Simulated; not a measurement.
# Fe_C (−1) in a 128-atom cell of C (Fd-3m), part 2 of 2

Aim: the structure, spin and electronic states of Fe_C in C (Fd-3m) with charge −1. The model is a cell of 128 host atoms with 1 C taken out and 1 Fe put in.

Plane-wave PAW DFT, PBEsol; relaxation and single points of a defect supercell at fixed charge in a uniform background.

So far: Starting point; Relaxation, PBEsol.

## (3) Levels and charges at this geometry

Level of this step: plane-wave PAW DFT, PBEsol; single point of a charged defect supercell on the structure relaxed with PBEsol; PAW set soft_1.

The relaxed structure is kept and the sampling changed to a 2×2×2 shifted mesh. This run also reports how far each state near the gap is spread, and the spin density at the nuclei.

The sampling is now a 2×2×2 shifted mesh.

qm1_M1.point/input.yaml reads:

```yaml
crystal:
  checkpoint: "../qm1_M1.relax.run"
  host: checkpoint
total_charge: -1
basis:
  ecutwfc: 420
  xc_grid: 2
hamiltonian:
  xc: pbesol
  pseudopotentials: { kind: paw, paw: { folder: soft_1 }, xc_functional: pbe }
kpoints:
  mp_grid: { grid: [2, 2, 2], shift: [0.5, 0.5, 0.5] }
magnetization:
  spin_polarized: true
  initial_magnetization: 1
  spin_locking: { lock_magnetization: hard }
scf:
  occupations: { method: fermi_dirac, width: 0.01 }
  max_iter: 80
output:
  forces: true
  eigenvalues: true
  charged_corrections:
    epsilon: 5.87
    static_epsilon: 5.87
    defect_position: [0.5, 0.5, 0.5]
  eigenstates: { localisation: true }
  populations: true
  efg: {}
checkpoint:
  read: "../qm1_M1.relax.run"
  write: "../qm1_M1.point.run"
  compress: false
  write_wavefunctions: false
  write_every: 100000
```

On the command line:

```bash
$ dft run input.yaml --threads 4 --pin off --max-ram 7536MiB --backend cpu --events-out ev --progress --plain --runs-dir out
```

Numbers of over 12 decimals in the logs are rounded to 6 here.

Output:

```text
[...]
crystal.checkpoint: the structure is that of <dir>, a `relax` run, at its step 11: its result, under pbesol at a charge of -1 e; 128 atoms read, 0 with a starting moment; crystal.structure_sha256 for this input is
[...]
Crystal: 128 atoms, lattice volume = 718.100 Å³
Basis set: ecut = 420 eV, 14163 PW (Γ), exchange–correlation on 144×144×144 points (8 copies of the dense FFT grid, shifted against one another)
Bands: 391, of which v1, the nominal top of the filled ones, is band 263 counted from 1 (262 counted from 0)
Symmetry: 1 space group operations
[...]
k-points: 4 of 8 (time reversal used)
[...]
Stability of the state it starts from, as read at its close in the collinear treatment: not read negative (Ritz values of 1 − χ₀K, real part plus size of imaginary part, from 0.93 to 1.6, by its mixing steps under no symmetry); [...]
Starting moments: Σ|m| = 1 μB on 128 of 128 sites; this step starts from the density that it was given
[...]
iter 1 solved again at ethr=5.40e-6 eV; its pass at ethr=3.10e-3 eV (dr2=2.83e-2 eV) is discarded
[...]
SCF iter   9: F=-35752.696346 eV  HF=-35752.696346 eV  |F-HF|=2.37e-9  |Δ(HF+E_count)|=  3.78e-10  Δρ=3.93e-7 (↑2.05e-7 ↓3.93e-7)  dr2=2.49e-9  dr2_m=8.04e-11  M=1.000 μB ∫|m|=1.103 μB  ethr=1.00e-12  ⟨swp⟩=3.0  Hψ=5316  notcnv=0
SCF 1 converged in 9 iterations: F = -35752.696346 eV  dr2 = 2.49e-9
[...]
SCF converged after 9 iterations
[...]
Magnetization: 1.0000 μB (263.0000 up, 262.0000 down)
Absolute magnetization: 1.1044 μB (∫|ρ↑−ρ↓|, with the PAW one-centre terms)
[...]
Per-site moments (μB) at R_I (Å): [(4.300716022848161e-5, 0.634568), (6.841738410672255e-5, 0.634408), (0.000184191, 0.634393), [... 125 left out ...]
Free energy (F): -35752.696346 eV
[...]
Internal energy: -35752.696345 eV  (E = F + TS)
E sigma→0 (E₀):  -35752.696345 eV
Entropy (-TS):   -0.000001 eV (-0.000 meV/atom)
Fermi energy:    17.144317 (↑ 17.144317, ↓ 16.428395) eV
[...]
--- Forces (eV/Å), atoms counted from 1 ---
  atom   1  C      0.03518222     0.03527740     0.03513510
  atom   2  C     -0.03467683    -0.03459117    -0.03467225
  [... 51 atoms left out ...]
  atom  54  C     -0.05265926     0.02023104     0.02393424
  atom  55  C      0.10710765    -0.11520036    -0.04118826
  [... 5 atoms left out ...]
  atom  61  C      0.10643399    -0.04150432    -0.11706953
  [... 16 atoms left out ...]
  atom  78  C      0.01992790    -0.05011883     0.02296847
  atom  79  C     -0.11630797     0.10687641    -0.04227922
  [... 4 atoms left out ...]
  atom  84  C      0.01967160     0.01825235    -0.05325282
  atom  85  Fe     0.10893475     0.10741717     0.10296581
  atom  86  C     -0.11046488    -0.11197594    -0.11296030
  [... 4 atoms left out ...]
  atom  91  C     -0.11670848    -0.04148276     0.10723875
  [... 23 atoms left out ...]
  atom 115  C     -0.04164671    -0.11610103     0.10768008
  [... 13 atoms left out ...]
  max |Σ_I F_I| component: 1.30e-5 eV/Å
--- PAW observables at the nuclei: V_zz in 10²¹ V/m², potentials from the cell's mean, atoms counted from 1 ---
  [... 106 lines on atoms farther from the defect left out ...]
  atom  54  C  V_zz =    -2.938004   η = 0.1432   by run symmetry: allowed
            electrostatic potential = -421.059456 V   contact ρ = 860.372391 e/Å³   contact ρ_s (e/Å³): all electrons -0.049902, valence -0.050662
  atom  55  C  V_zz =    -0.604458   η = 0.2300   by run symmetry: allowed
[...]
atom  61  C  V_zz =    -0.603987   η = 0.2300   by run symmetry: allowed
[...]
atom  78  C  V_zz =    -2.947861   η = 0.1443   by run symmetry: allowed
[...]
atom  79  C  V_zz =    -0.604122   η = 0.2319   by run symmetry: allowed
[...]
atom  84  C  V_zz =    -2.946853   η = 0.1439   by run symmetry: allowed
[...]
atom  85  Fe V_zz =   -14.822966   η = 0.0030   by run symmetry: allowed
[...]
atom  86  C  V_zz =    -5.036417   η = 0.0009   by run symmetry: allowed
[...]
atom  91  C  V_zz =    -0.604042   η = 0.2321   by run symmetry: allowed
[...]
atom 115  C  V_zz =    -0.604319   η = 0.2319   by run symmetry: allowed
[...]
--- Charged-cell corrections in eV (Makov–Payne, q = -1.000 e, ε = 5.870) ---
[...]
E_corr1          = +0.395605  (monopole, q²α_M/2εL)
[...]
--- Band table (eV; the first three rows and the last of 8) ---
[...]
[... further k-points left out ...]
--- Löwdin populations: 128 sites ---
  site symbol       q [e]    m [muB]
     0      C      3.9923     0.0001
     1      C      3.9923     0.0001
  [... 51 atoms left out ...]
    53      C      4.1370     0.0036
    54      C      4.0041     0.0043
  [... 5 atoms left out ...]
    60      C      4.0041     0.0043
  [... 16 atoms left out ...]
    77      C      4.1375     0.0044
    78      C      4.0041     0.0043
  [... 4 atoms left out ...]
    83      C      4.1374     0.0043
    84     Fe     15.4179     0.4721
    85      C      4.2666     0.2264
  [... 4 atoms left out ...]
    90      C      4.0041     0.0044
  [... 23 atoms left out ...]
   114      C      4.0042     0.0043
  [... 13 atoms left out ...]
  spilling = 0.003452 (of n_electrons = 525.000000)
```

It took 4.8 min on 4 threads of Intel Xeon Platinum 8259CL at 2.50GHz (Skylake/Cascade Lake), shared host; peak memory 5.7 GiB; 17 min of CPU time.

Under PBEsol at a 2×2×2 shifted mesh the largest force component on this structure is 0.12 eV/Å, so it isn't at rest in these settings.

States next to the filling edge at the first k-point, on the run's own zero (eigenstates.tsv). The participation number counts the atoms that a state is spread over, of 128; bands count from 0.

| spin | band | energy (eV) | occupation | participation | largest share on | share |
| --- | --- | --- | --- | --- | --- | --- |
| down | 256 | 12.752 | 1.00 | 16.2 | Fe85 | 0.20 |
| down | 257 | 13.433 | 1.00 | 81.6 | Fe85 | 0.07 |
| down | 258 | 13.433 | 1.00 | 83.2 | Fe85 | 0.07 |
| down | 259 | 13.439 | 1.00 | 8.1 | Fe85 | 0.27 |
| down | 260 | 15.316 | 1.00 | 1.8 | Fe85 | 0.75 |
| down | 261 | 15.317 | 1.00 | 1.8 | Fe85 | 0.75 |
| down | 262 | 17.544 | 0.00 | 6.5 | Fe85 | 0.36 |
| down | 263 | 17.731 | 0.00 | 7.9 | Fe85 | 0.33 |
| down | 264 | 17.732 | 0.00 | 7.9 | Fe85 | 0.33 |
| down | 265 | 18.240 | 0.00 | 120.8 | C32 | 0.01 |
| down | 266 | 18.240 | 0.00 | 120.8 | C72 | 0.01 |
| up | 257 | 13.143 | 1.00 | 15.1 | Fe85 | 0.22 |
| up | 258 | 13.405 | 1.00 | 96.0 | Fe85 | 0.06 |
| up | 259 | 13.405 | 1.00 | 96.0 | Fe85 | 0.06 |
| up | 260 | 15.068 | 1.00 | 1.7 | Fe85 | 0.76 |
| up | 261 | 15.068 | 1.00 | 1.7 | Fe85 | 0.76 |
| up | 262 | 16.945 | 1.00 | 5.8 | Fe85 | 0.38 |
| up | 263 | 17.593 | 0.00 | 7.1 | Fe85 | 0.34 |
| up | 264 | 17.593 | 0.00 | 7.1 | Fe85 | 0.34 |
| up | 265 | 18.233 | 0.00 | 120.4 | C120 | 0.01 |
| up | 266 | 18.233 | 0.00 | 120.4 | C96 | 0.01 |
| up | 267 | 18.263 | 0.00 | 114.9 | C43 | 0.02 |

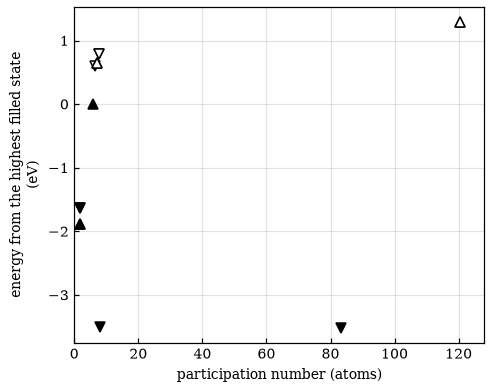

States next to the filling edge at the first k-point: energy against spread. Filled marks are occupied, open marks empty; triangles up and down are the spins.

Under PBEsol at the first k-point of a 2×2×2 shifted mesh, the highest filled state is spin up, spread over 6 of 128 atoms, and the lowest empty one, 0.60 eV above it, is spin down, spread over 6 of 128 atoms.

Löwdin populations of the atoms near the centre, and their excess over far atoms of the same element, which can also hold differences between inequivalent host sites (the log counts sites from 0):

| atom | distance from the centre (Å) | electrons | excess |
| --- | --- | --- | --- |
| Fe85 | 0.10 | 15.418 | - |
| C54 | 1.70 | 4.137 | 0.144 |
| C84 | 1.70 | 4.137 | 0.145 |
| C78 | 1.70 | 4.138 | 0.145 |
| C86 | 1.83 | 4.267 | 0.274 |
| C61 | 2.53 | 4.004 | 0.012 |
| C91 | 2.53 | 4.004 | 0.012 |
| C55 | 2.53 | 4.004 | 0.012 |

The largest moments in the atoms' spheres: Fe85 0.38, C86 0.07, C94 0.01, C88 0.01, C118 0.01, C53 0.01 μB.

Isotropic hyperfine couplings from the contact spin densities (Fermi contact term with core polarisation, no dipolar part), the largest:

| atom | isotope | distance from the centre (Å) | contact spin density (e/Å³) | A (MHz) |
| --- | --- | --- | --- | --- |
| C94 | 13C | 3.91 | 0.160 | 26.6 |
| C88 | 13C | 3.91 | 0.160 | 26.6 |
| C118 | 13C | 3.91 | 0.158 | 26.4 |
| C53 | 13C | 2.55 | 0.112 | 18.7 |
| C83 | 13C | 2.55 | 0.112 | 18.6 |
| C77 | 13C | 2.55 | 0.112 | 18.6 |
| C70 | 13C | 3.90 | 0.0764 | 12.7 |
| C82 | 13C | 3.89 | 0.0763 | 12.7 |
| C22 | 13C | 3.89 | 0.0753 | 12.5 |
| C54 | 13C | 1.70 | -0.0499 | -8.3 |

## (4) Outcome

```
charge                                                                 : −1
total moment                                                           : 1.00 μB, locked in the input
energy gained in the first finished relaxation of this state as set up : 11.24 eV, from the randomly displaced start
largest displacement from the ideal sites                              : 0.29 Å
neighbours of Fe85                                                     : C 1.73, C 1.74, C 1.74, C 1.74, C 2.48, C 2.48, C 2.48, C 2.53, C 2.53, C 2.54, C 2.54, C 2.54, C 2.54 Å
correction by place-levels, image charge and alignment (PBEsol)        : 0.18 eV
move of Fe85 off its site                                              : 0.10 Å
highest filled state at the first k-point                              : spin up, spread over 6 of 128 atoms
lowest empty state at the first k-point                                : 0.60 eV above it, spin down, spread over 6 of 128 atoms
largest contact hyperfine coupling                                     : 27 MHz (13C, C94)
```

In words: At charge −1 the cell relaxes by 11.24 eV from its start (a figure that depends in part on that start) in its first finished relaxation; after the last one (PBEsol) atoms stand up to 0.29 Å from the ideal sites; at the first k-point the highest filled state is spread over 6 of 128 atoms and the lowest empty one lies 0.60 eV above it. place-levels (PBEsol) holds charge −1 at 1 μB, and puts (0/−1) at 3.56 eV above the valence top, with a gap of 4.02 eV. The energy fell by 11.236 eV from the randomly displaced start; against the sites as typed, C86 ends farthest off, by 0.29 Å, once the mean shift is taken out. Against a neutral run at the same places, place-levels reads the difference in charge as narrow (0.96 Å where it is widest against the cell, wide from 1.42 Å); the carrier so read can be that of either run. Keep in mind: PBEsol makes the gap too small and tends to spread out bound carriers; force components of up to 0.12 eV/Å remain in a run at the final settings.

[Logs are printed without paths, hosts, clocks, repeated set-up lines and the standing remarks that a program may print on its own settings, such as how far it seeks lower states.]

[Hosts, paths, dates, database ids (printed as entryN), source tags and the programs' standing remarks are cut or masked in the printed files.]

[A defect's name tells the site on which it was built; relaxed atoms can leave that site.]

[For some hosts the program warned that the k-mesh of the response run may be too coarse for force constants and the static dielectric constant; such warnings are not shown here.]
